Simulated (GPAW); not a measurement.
# SnS (puckered monolayer (GeS type)): G0W0 with GPAW, start to end

How does a plane-wave GW calculation on SnS (puckered monolayer (GeS type)) run from the first input to the gap?

Program: GPAW 26.7.0. Level of theory: LDA and many-body steps on it, plane waves. Results are calculated unless marked as measured.

**Experimental background.**

- Gap 1.95 eV: optical gap from PL peak centre (broad emission); micro-photoluminescence, 543 nm excitation; monolayer (ensemble of liquid phase exfoliated monolayers drop cast on SiO2) on SiO2 (“Anisotropic Third Harmonic Generation in Two-Dimensional Tin Sulfide”, 2024, arxiv:2405.17281).

## (1) Set-up

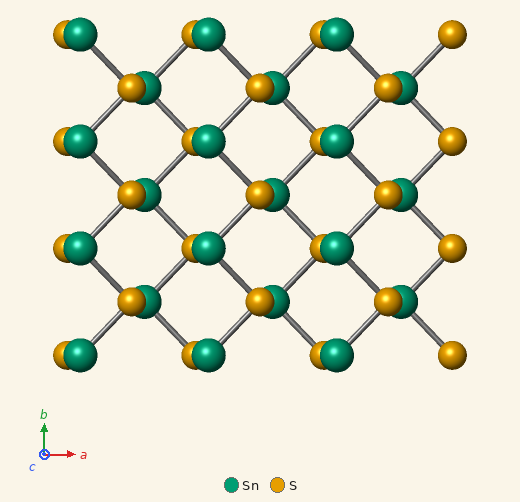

Start, viewed from above; tin teal, sulfur orange. 3×3×1 cells are drawn. Some periodic images of atoms are drawn too.

The cell holds 4 atoms: 2 Sn and 2 S. Cell: a = 4.371 Å, b = 3.642 Å, c = 13.400 Å, α = 90.0°, β = 90.0°, γ = 90.0°. Vacuum lies along c.

As a file:

```cif
data_structure
_symmetry_space_group_name_H-M 'P 1'
_symmetry_Int_Tables_number 1
_cell_length_a 4.3710
_cell_length_b 3.6425
_cell_length_c 13.4000
_cell_angle_alpha 90.000
_cell_angle_beta 90.000
_cell_angle_gamma 90.000
_cell_volume 213.34
loop_
_atom_site_label
_atom_site_type_symbol
_atom_site_fract_x
_atom_site_fract_y
_atom_site_fract_z
_atom_site_occupancy
Sn1 Sn 0.10000 0.00000 0.59061 1
S2 S 0.50000 0.50000 0.57611 1
Sn3 Sn 0.60000 0.50000 0.40939 1
S4 S 0.00000 0.00000 0.42389 1
```

The start is a generated structure, not a measured one.

## (2) Relaxation

This step: GPAW 26.7.0; DFT, LDA, plane waves, PAW.

A relaxation at this level of theory: leftover forces would pass straight into the levels.

Contents of run.py:

```python
import json
import numpy as np
from gpaw.mpi import world
from ase import Atoms
from ase.constraints import FixSymmetry
from ase.filters import FrechetCellFilter
from ase.optimize import BFGS
from gpaw import GPAW, PW, FermiDirac

atoms = Atoms(['Sn', 'S', 'Sn', 'S'],
    cell=[[4.3709538600, 0.0000000000, 0.0000000000],
      [0.0000000000, 3.6424615500, 0.0000000000],
      [0.0000000000, 0.0000000000, 13.4000000000]],
    scaled_positions=[[0.1000000000, 0.0000000000, 0.5906084963],
      [0.5000000000, 0.5000000000, 0.5761111368],
      [0.6000000000, 0.5000000000, 0.4093915037],
      [0.0000000000, 0.0000000000, 0.4238888632]],
    pbc=(True, True, False))
atoms.set_constraint(FixSymmetry(atoms))
atoms.calc = GPAW(mode=PW(550),
    xc='LDA',
    kpts={'size': (6, 8, 1), 'gamma': True},
    occupations=FermiDirac(0.02),
    convergence={'density': 1e-5},
    txt='relax.txt')
steps = []
opt = BFGS(FrechetCellFilter(atoms, mask=[1, 1, 0, 0, 0, 1]), logfile='bfgs.log')
opt.attach(lambda: steps.append([atoms.get_potential_energy(), atoms.cell[:], atoms.positions.copy(), atoms.get_forces()]))
converged = opt.run(fmax=0.03, steps=50)
res = {'converged': bool(converged), 'steps': steps, 'cell': atoms.cell[:], 'frac': atoms.get_scaled_positions()}

if world.rank == 0:
    with open('result.json', 'w') as f:
        json.dump(res, f, default=lambda x: x.tolist())
```

Run with:

```sh
mpirun -n 16 gpaw python run.py
```

Numbers of over 12 decimals in the logs are rounded to 6 here.

The log of the run:

```text
Step     Time          Energy          fmax
BFGS:    0       -19.209325        3.398305
BFGS:    1       -19.682612        2.083841
BFGS:    2       -20.046394        0.664425
[...]
BFGS:   19       -20.192000        0.066816
BFGS:   20       -20.192570        0.015909
```

Elapsed: 2.2 min, on 16 MPI ranks of Arm Neoverse V2, shared host; peak memory 4 GiB.

Step by step:

```csv
step,energy less that of the first step (eV),largest force (eV/Å)
1,0.0000,3.3983
2,-0.4733,2.0836
3,-0.8371,0.6638
4,-0.8909,0.1908
5,-0.8984,0.0959
6,-0.9015,0.1243
7,-0.9097,0.1642
8,-0.9217,0.1733
9,-0.9356,0.1462
10,-0.9441,0.0415
11,-0.9478,0.1075
12,-0.9511,0.1420
13,-0.9569,0.1860
14,-0.9625,0.1850
15,-0.9660,0.1557
16,-0.9680,0.1478
17,-0.9705,0.1445
18,-0.9741,0.1521
19,-0.9791,0.1360
20,-0.9827,0.0670
21,-0.9832,0.0160
```

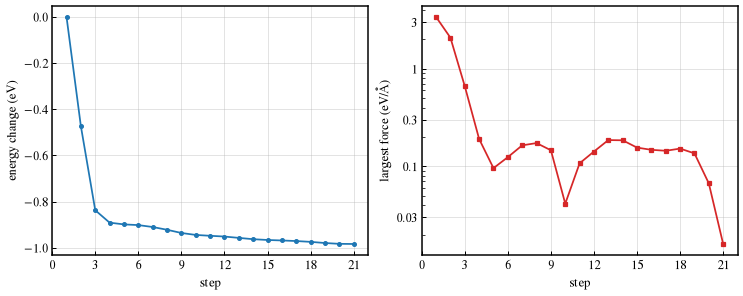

Energy and largest force along the relaxation.

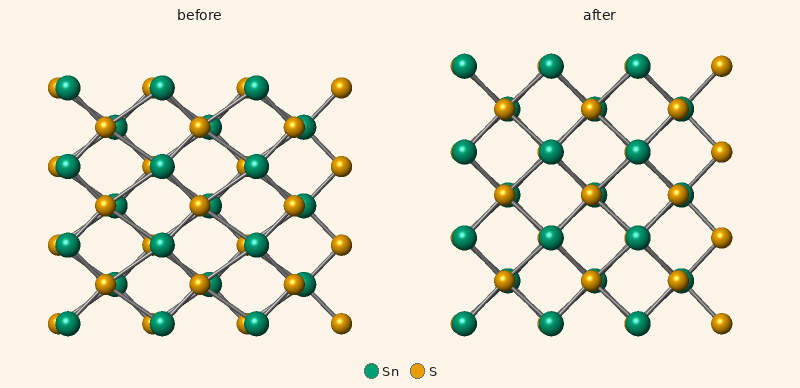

The structure before and after the relaxation, drawn at the same scale.

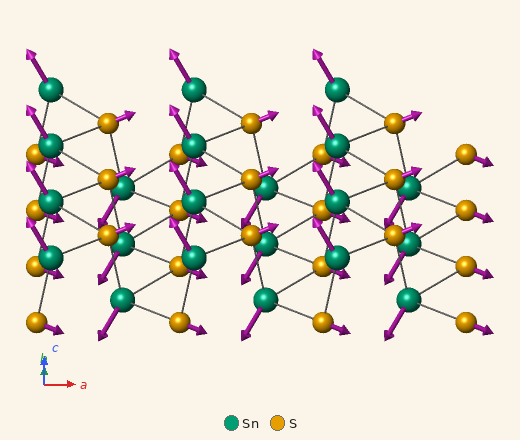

Displacements in the relaxation, exaggerated; the longest in the cell stands for 0.27 Å. 3×3×1 cells are drawn. Some periodic images of atoms are drawn too.

The atoms that moved most (Å):

```csv
atom,dx,dy,dz,length
Sn3,-0.127,0.000,-0.242,0.273
Sn1,-0.127,0.000,0.242,0.273
S2,0.127,0.000,0.058,0.139
S4,0.127,0.000,-0.058,0.139
```

The relaxed structure:

```xyz
4
Lattice="4.0238 0.0000 0.0000 0.0000 3.9775 0.0000 0.0000 0.0000 13.4000" Properties=species:S:1:pos:R:3
Sn    0.2758    0.0000    8.1564
S     2.1385    1.9887    7.7783
Sn    2.2877    1.9887    5.2436
S     0.1265    0.0000    5.6217
```

## (3) Ground state

The ground-state density comes first.

Contents of run.py:

```python
import json
import numpy as np
from gpaw.mpi import world
from ase import Atoms
from gpaw import GPAW, PW, FermiDirac

atoms = Atoms(['Sn', 'S', 'Sn', 'S'],
    cell=[[4.0238411343, 0.0000000000, 0.0000000000],
      [0.0000000000, 3.9774756186, 0.0000000000],
      [0.0000000000, 0.0000000000, 13.4000000000]],
    scaled_positions=[[0.0685467849, 0.0000000000, 0.6086847123],
      [0.5314451279, 0.5000000000, 0.5804681224],
      [0.5685467849, 0.5000000000, 0.3913152877],
      [0.0314451279, 0.0000000000, 0.4195318776]],
    pbc=(True, True, False))
calc = GPAW(mode=PW(450),
    xc='LDA',
    kpts={'size': (8, 8, 1), 'gamma': True},
    occupations=FermiDirac(0.001),
    nbands=-8,
    convergence={'density': 1e-6, 'bands': -3},
    maxiter=100,
    txt='gs.txt')
atoms.calc = calc
res = {'energy': atoms.get_potential_energy()}
kpts = calc.get_ibz_k_points()
res['kpts'] = kpts
res['eigenvalues'] = [calc.get_eigenvalues(kpt=k) for k in range(len(kpts))]
res['n_electrons'] = calc.get_number_of_electrons()
calc.write('gs.gpw')

if world.rank == 0:
    with open('result.json', 'w') as f:
        json.dump(res, f, default=lambda x: x.tolist())
```

Run with:

```sh
mpirun -n 16 gpaw python run.py
```

The log of the run:

```text
__  _  _
 | _ |_)|_||  |
 |__||  | ||/\| - 26.7.0

Input parameters:
  mode=PW(ecut=450.000000),
  convergence={'density': 1e-06, 'bands': -3},
  kpts=MonkhorstPack(size=(8, 8, 1), gamma=True),
  maxiter=100,
  nbands=-8,
  occupations=Occupations(name='fermi-dirac', width=0.001, fixmagmom=False),
  xc=XC(name='LDA')
  [... matrices ...]
Diagonalizing LCAO Hamiltonian
Converting LCAO to pw mode
   .---------.
  /|         |
 * |         |
 | |         |
 | |         |
 | |         |
 | |         |
 | |         |
 |Sn   S     |
 | |         |
 | |         |
 S |    Sn   |
 | |         |
 | |         |
 | |         |
 | |         |
 | .---------.
 |/         /
 *---------*

Atoms  # Å, Bohr magnetons
|   | symbol |        x |        y |        z |    initial magnetic moments |
| 0 |     Sn | 0.275821 | 0.000000 | 8.156375 | ( 0.0000,  0.0000,  0.0000) |
| 1 |      S | 2.138451 | 1.988738 | 7.778273 | ( 0.0000,  0.0000,  0.0000) |
| 2 |     Sn | 2.287742 | 1.988738 | 5.243625 | ( 0.0000,  0.0000,  0.0000) |
| 3 |      S | 0.126530 | 0.000000 | 5.621727 | ( 0.0000,  0.0000,  0.0000) |

Unit cell  # Å
| periodic |        x |        y |         z |   lengths |    angles |
|      yes | 4.023841 | 0.000000 |  0.000000 |  4.023841 | 90.000000 |
|      yes | 0.000000 | 3.977476 |  0.000000 |  3.977476 | 90.000000 |
|       no | 0.000000 | 0.000000 | 13.400000 | 13.400000 | 90.000000 |

Number of symmetries: 2
Symmetry operations  # r_c * U_cc + t_c -> r_c
|   | kind |            matrix            |
| 0 |  E   |  1, 0, 0,  0, 1, 0,  0, 0, 1 |
| 1 |  σ   |  1, 0, 0,  0,-1, 0,  0, 0, 1 |

BZ-sampling:
  Number of BZ points: 64
  Number of IBZ points: 25

  Monkhorst-Pack size: [8, 8, 1]
  Monkhorst-Pack shift: [0.0625, 0.0625, 0.0]

K-points  # in reciprocal-cell coordinates
|     |                                coordinates |     weight |
|   0 | (  0.00000000,   0.00000000,   0.00000000) | 0.01562500 |
|   1 | (  0.00000000,   0.12500000,   0.00000000) | 0.03125000 |
|   2 | (  0.00000000,   0.25000000,   0.00000000) | 0.03125000 |
|   3 | (  0.00000000,   0.37500000,   0.00000000) | 0.03125000 |
|   4 | (  0.00000000,   0.50000000,   0.00000000) | 0.01562500 |
|   5 | (  0.12500000,   0.00000000,   0.00000000) | 0.03125000 |
|   6 | (  0.12500000,   0.12500000,   0.00000000) | 0.06250000 |
|   7 | (  0.12500000,   0.25000000,   0.00000000) | 0.06250000 |
|   8 | (  0.12500000,   0.37500000,   0.00000000) | 0.06250000 |
|   9 | (  0.12500000,   0.50000000,   0.00000000) | 0.03125000 |
| ... |                                            |            |
|  24 | (  0.50000000,   0.50000000,   0.00000000) | 0.01562500 |

Plane wave coefficients: 4676
Cutoff: 450.000000 eV

Spin-components: 1 (collinear spins)
Bands:           28
Projectors:      22
Spin-degeneracy: 2
Datatype:        complex128

  Storage: CPU
  Wave functions: 51_464_000 bytes (3_216_500 per core)
  Projectors: 44_112_000 bytes (2_757_000 per core)
  [... matrices ...]
Parallelization:
  kpt:    16
  domain: 1
  band:   1

Density:
  Valence electrons: 40.0
  Components: 1
  Grid points: [20 20 70]
  Charge: 0.0  # |e|

Potential:
  Grid points: [20 20 70]

species:
  Sn:
    name:    Tin
    Z:       50.0
    valence: 14
    core:    36
    charge:  0.0  # [|e|]
    compensation charges:
      type: gauss
      rc: 0.38  # [Å]
      lmax: 2
    cutoffs:
      filter: 2.23  # [Å]
      core: 2.35  # [Å]
    projectors
    | kind |    occ | energy [eV] | rcut [Å] |
    |   5s |  2.000 |     -10.799 |    1.201 |
    |   5p |  2.000 |      -3.869 |    1.270 |
    |   4d | 10.000 |     -25.910 |    1.185 |
    |    s |        |      16.413 |    1.201 |
    |    p |        |      23.342 |    1.270 |
    |    d |        |       1.302 |    1.185 |

    Using partial waves for Sn as LCAO basis

  S:
    name:    Sulfur
    Z:       16.0
    valence: 6
    core:    10
    charge:  0.0  # [|e|]
    compensation charges:
      type: gauss
      rc: 0.24  # [Å]
      lmax: 2
    cutoffs:
      filter: 1.77  # [Å]
      core: 1.66  # [Å]
    projectors
    | kind |    occ | energy [eV] | rcut [Å] |
    |   3s |  2.000 |     -17.278 |    0.974 |
    |   3p |  4.000 |      -7.106 |    0.979 |
    |    s |        |       9.933 |    0.974 |
    |    p |        |      20.105 |    0.979 |
    |    d |        |       0.000 |    0.900 |

    Using partial waves for S as LCAO basis

Reference energy: -357380.341509  # eV

eigensolver:
  PPCG
  Converge bands: -3
  niter=2

density mixing:
  MSR1-Mixer
  Pratt-step length: 0.05
  Maximum mixing coefficient: 0.75
  Old densities: 10
  SVD Regularization: 0.005
  Good broyden scale: 1.0
  Trust region scale: 1.0
  Backstep threshold: 4.0
  History deletion threshold: 6.0
  Fourier metric: weight=20.0, sigma=0.015

occupation numbers:
  Fermi-Dirac:
    width: 0.0010  # eV

poisson solver:
  ecut: 3600.000000  # eV

xc functional:
  name: None

Initialization done in: 0.848 s

convergence criteria:
- Maximum integral of absolute [dens]ity change: 1e-06 electrons / valence electron
- Maximum [total energy] change in last 3 cyles: 0.0005 eV / valence electron
- Maximum integral of absolute [eigenst]ate change: 4e-08 eV^2 / valence electron
maximum number of iterations: 100

SCF iterations
|iter     |     time |      energy | eigst |  dens |
|iter:   1|  |  -20.727046 | +0.62 |       |
|iter:   2|  |  -20.596940 | -0.52 | -1.22 |
|iter:   3|  |  -20.116750 | -1.11 | -1.27 |
|iter:   4|  |  -20.104573 | -2.07 | -1.77 |
|iter:   5|  |  -20.100871c| -2.43 | -2.20 |
|iter:   6|  |  -20.100331c| -3.54 | -2.55 |
|iter:   7|  |  -20.100380c| -4.43 | -3.37 |
|iter:   8|  |  -20.100338c| -4.86 | -3.49 |
|iter:   9|  |  -20.100339c| -6.07 | -4.01 |
|iter:  10|  |  -20.100339c| -6.98 | -4.66 |
|iter:  11|  |  -20.100339c| -7.49c| -5.28 |
|iter:  12|  |  -20.100339c| -7.91c| -5.73 |
|iter:  13|  |  -20.100339c| -8.32c| -6.14c|

Converged in 13 steps
SCF loop duration: 4.749 s (0.365 s/step)
Energy contributions relative to reference atoms: (reference = -357380.341509)
  [... matrices ...]
Energy contributions:
  Kinetic:          25.238198
  Coulomb:         -25.264785
  Zero:              0.079340
  External:          0.000000
  Xc:              -20.153091
  Entropy:          -0.000000
  Spinorbit:         0.000000
  ----------------------------
  Free energy:     -20.100339
  Extrapolated:    -20.100339

dipole moment: (-20.331946, -26.320147, 0.000018)  # |e|*Ang

Fermi level: 0.325
Eigenvalues  # (at kpt = [0.000, 0.000, 0.000])
| band index |      eig [eV] | occ [0-2] |
|          0 |       -20.984 |     2.000 |
|        ... |               |           |
|         12 |        -6.667 |     2.000 |
|         13 |        -4.315 |     2.000 |
|         14 |        -4.072 |     2.000 |
|         15 |        -3.585 |     2.000 |
|         16 |        -3.546 |     2.000 |
|         17 |        -2.041 |     2.000 |
|         18 |        -2.031 |     2.000 |
|         19 |        -0.074 |     2.000 |
|         20 |         1.155 |     0.000 |
|         21 |         3.475 |     0.000 |
|         22 |         3.503 |     0.000 |
|         23 |         4.553 |     0.000 |
|         24 |         4.784 |     0.000 |
|         25 |         5.369 |     0.000 |
|         26 |         5.759 |     0.000 |
|         27 |         6.048 |     0.000 |

Gap: 1.167 eV
Transition (v -> c):
  (s=0, k=15, n=19, [0.38, 0.00, 0.00]) -> (s=0, k=0, n=20, [0.00, 0.00, 0.00])
Direct/indirect transitions are different
Direct gap: 1.228 eV
Transition at: (s=0, k=0, n=19, [0.00, 0.00, 0.00])
vacuum-level: 4.617  # V
# Writing to gs.gpw (mode='')
  [... matrices ...]
```

The job ended after 7.4 s (16 MPI ranks; peak memory 3 GiB; 1.8 min of CPU time).

Numbers from this step:

```yaml
total_energy: -20.10 eV
gap: 1.167 eV
k_of_the_valence_top: 0.375, 0, 0
k_of_the_conduction_bottom: 0, 0, 0
least_direct_gap: 1.228 eV
```

The gap is indirect, with the least direct gap 0.06 eV higher.

## (4) Bands along the symmetry lines

The cheap functional maps the bands first; the places of the edges decide which points the dearer methods must see.

Contents of run.py:

```python
import json
import numpy as np
from gpaw.mpi import world
from gpaw import GPAW

path = [[0.000000, 0.000000, 0.000000],
    [0.062500, 0.000000, 0.000000],
    [0.125000, 0.000000, 0.000000],
    [0.187500, 0.000000, 0.000000],
    [0.250000, 0.000000, 0.000000],
    [0.312500, 0.000000, 0.000000],
    [0.375000, 0.000000, 0.000000],
    [0.437500, 0.000000, 0.000000],
    [0.500000, 0.000000, 0.000000],
    [0.500000, 0.062500, 0.000000],
    [0.500000, 0.125000, 0.000000],
    [0.500000, 0.187500, 0.000000],
    [0.500000, 0.250000, 0.000000],
    [0.500000, 0.312500, 0.000000],
    [0.500000, 0.375000, 0.000000],
    [0.500000, 0.437500, 0.000000],
    [0.500000, 0.500000, 0.000000],
    [0.437500, 0.500000, 0.000000],
    [0.375000, 0.500000, 0.000000],
    [0.312500, 0.500000, 0.000000],
    [0.250000, 0.500000, 0.000000],
    [0.187500, 0.500000, 0.000000],
    [0.125000, 0.500000, 0.000000],
    [0.062500, 0.500000, 0.000000],
    [0.000000, 0.500000, 0.000000],
    [0.000000, 0.437500, 0.000000],
    [0.000000, 0.375000, 0.000000],
    [0.000000, 0.312500, 0.000000],
    [0.000000, 0.250000, 0.000000],
    [0.000000, 0.187500, 0.000000],
    [0.000000, 0.125000, 0.000000],
    [0.000000, 0.062500, 0.000000],
    [0.000000, 0.000000, 0.000000]]
calc = GPAW('gs.gpw').fixed_density(kpts=path,
    symmetry='off',
    nbands=30,
    convergence={'bands': 26},
    txt='bands.txt')
res = {}
kpts = calc.get_ibz_k_points()
res['kpts'] = kpts
res['eigenvalues'] = [calc.get_eigenvalues(kpt=k) for k in range(len(kpts))]
res['n_electrons'] = calc.get_number_of_electrons()

if world.rank == 0:
    with open('result.json', 'w') as f:
        json.dump(res, f, default=lambda x: x.tolist())
```

Run with:

```sh
mpirun -n 16 gpaw python run.py
```

The log of the run:

```text
Diagonalizing LCAO Hamiltonian
Converting LCAO to pw mode
convergence criteria:
- Maximum integral of absolute [eigenst]ate change: 4e-08 eV^2 / valence electron
maximum number of iterations: 100

SCF iterations
|iter     |     time |      energy | eigst |  dens |
|iter:   1|  |             | +0.77 |       |
|iter:   2|  |             | -0.19 |       |
|iter:   3|  |             | -0.96 |       |
[...]
|iter:  11|  |             | -6.32 |       |
|iter:  12|  |             | -6.92 |       |
|iter:  13|  |             | -7.61c|       |
SCF steps: 13
  __  _  _
 | _ |_)|_||  |
 |__||  | ||/\| - 26.7.0

Input parameters:
  mode=PW(ecut=450.000000),
  convergence={'bands': 26},
  gpts=array([20, 20, 70]),
  kpts=KPoints(kpts=array([[0.    , 0.    , 0.    ],
         [0.0625, 0.    , 0.    ],
         [0.125 , 0.    , 0.    ],
         [0.1875, 0.    , 0.    ],
         [0.25  , 0.    , 0.    ],
         [0.3125, 0.    , 0.    ],
         [0.375 , 0.    , 0.    ],
[...]
[0.5   , 0.0625, 0.    ],
[...]
[0.5   , 0.1875, 0.    ],
[...]
[0.5   , 0.3125, 0.    ],
[...]
[0.1875, 0.5   , 0.    ],
[...]
[0.0625, 0.5   , 0.    ],
[...]
[0.    , 0.25  , 0.    ],
         [0.    , 0.1875, 0.    ],
         [0.    , 0.125 , 0.    ],
         [0.    , 0.0625, 0.    ],
         [0.    , 0.    , 0.    ]])),
  maxiter=100,
  nbands=30,
  occupations=Occupations(name='fermi-dirac', width=0.001, fixmagmom=False),
  parallel={},
  symmetry=Symmetry(point_group=False, time_reversal=False),
  xc=XC(name='LDA')
  [... matrices ...]
timing:  # [seconds]
  Total: 0.027  # ━━━━━━━━━━━━━━━━━━━━━━━━━━━━━━━━━━━━━━━━━━━━━━━━━━━━━━━━━━━
```

It took 8.5 s on 16 MPI ranks; peak memory 2.8 GiB; 2.1 min of CPU time.

Numbers from this step:

```yaml
gap: 1.167 eV
k_of_the_valence_top: 0.375, 0, 0
k_of_the_conduction_bottom: 0, 0, 0
least_direct_gap: 1.228 eV
```

The gap is 1.167 eV, as in the run before at this level.

Electronic bands along the path, in eV, zero at the top of the highest filled band:

```csv
point,band 17,band 18,band 19,band 20,band 21,band 22,band 23,band 24
Γ,-3.53,-2.03,-2.02,-0.06,1.17,3.49,3.52,4.57
X,-1.98,-1.98,-0.49,-0.49,1.83,1.83,2.57,2.57
S,-3.74,-3.74,-1.85,-1.85,3.69,3.69,4.39,4.39
Y,-1.99,-1.99,-0.55,-0.55,1.77,1.77,2.50,2.50
Γ,-3.53,-2.03,-2.02,-0.06,1.17,3.49,3.52,4.57
```

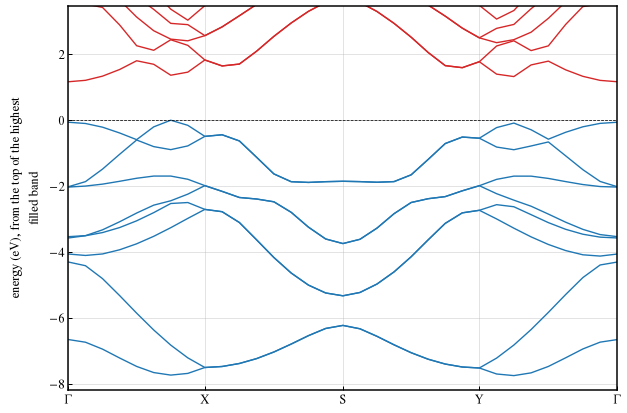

Electronic bands along the path; lines of filled and empty bands in two colours.

## (5) Empty states on the mesh, 8×8×1 mesh, 358 bands

The sums over transitions need many empty states on a uniform mesh; this step solves for them.

Contents of run.py:

```python
import json
import numpy as np
from gpaw.mpi import world
from gpaw import GPAW

calc = GPAW('gs.gpw').fixed_density(kpts={'size': (8, 8, 1), 'gamma': True},
    parallel={'domain': 1, 'band': 1},
    txt='nscf.txt')
calc.diagonalize_full_hamiltonian(nbands=358)
calc.write('full.gpw', mode='all')
res = {}
kpts = calc.get_ibz_k_points()
res['kpts'] = kpts
res['eigenvalues'] = [calc.get_eigenvalues(kpt=k) for k in range(len(kpts))]
res['n_electrons'] = calc.get_number_of_electrons()

if world.rank == 0:
    with open('result.json', 'w') as f:
        json.dump(res, f, default=lambda x: x.tolist())
```

Run with:

```sh
mpirun -n 16 gpaw python run.py
```

The log of the run:

```text
Diagonalizing LCAO Hamiltonian
Converting LCAO to pw mode
convergence criteria:
- Maximum integral of absolute [eigenst]ate change: 4e-08 eV^2 / valence electron
maximum number of iterations: 100

SCF iterations
|iter     |     time |      energy | eigst |  dens |
|iter:   1|  |             | +0.64 |       |
|iter:   2|  |             | -0.39 |       |
|iter:   3|  |             | -1.00 |       |
[...]
|iter:  10|  |             | -6.30 |       |
|iter:  11|  |             | -7.01 |       |
|iter:  12|  |             | -7.62c|       |
SCF steps: 12
  __  _  _
 | _ |_)|_||  |
 |__||  | ||/\| - 26.7.0

Input parameters:
  mode=PW(ecut=450.000000),
  convergence={'density': 1e-06, 'bands': -3},
  gpts=array([20, 20, 70]),
  kpts=MonkhorstPack(size=(8, 8, 1), gamma=True),
  maxiter=100,
  nbands=28,
  occupations=Occupations(name='fermi-dirac', width=0.001, fixmagmom=False),
  parallel={'domain': 1, 'band': 1},
  xc=XC(name='LDA')
Matrix size: 4595x4595
# Writing to full.gpw (mode='all')
  [... matrices ...]

timing:  # [seconds]
  Total: 214.325  # ━━━━━━━━━━━━━━━━━━━━━━━━━━━━━━━━━━━━━━━━━━━━━━━━━━━━━━━━━
```

Run time: 3.7 min. Hardware: 16 MPI ranks; peak memory 25 GiB.

Numbers from this step:

| Item | Value |
| --- | --- |
| gap | 1.167 eV |
| k of the valence top | 0.375, 0, 0 |
| k of the conduction bottom | 0, 0, 0 |
| least direct gap | 1.228 eV |
| k points computed | 25 |
| lowest point of the top converged band, above the valence top | 75.0769 eV |

On this mesh the gap is 1.167 eV.

[end of part 1 of 2]

[Paths, hosts, dates, memory and timing lines, banners, echoed tables and standing remarks are left out of the program output.]

[Logs are printed without paths, hosts, clocks, repeated set-up lines and the standing remarks that a program may print on its own settings, such as how far it seeks lower states.]

[Runs of the session that timed out or met a known fault of the program may be left out.]

[Hosts, paths, dates, database ids (printed as entryN), source tags and the programs' standing remarks are cut or masked in the printed files.]
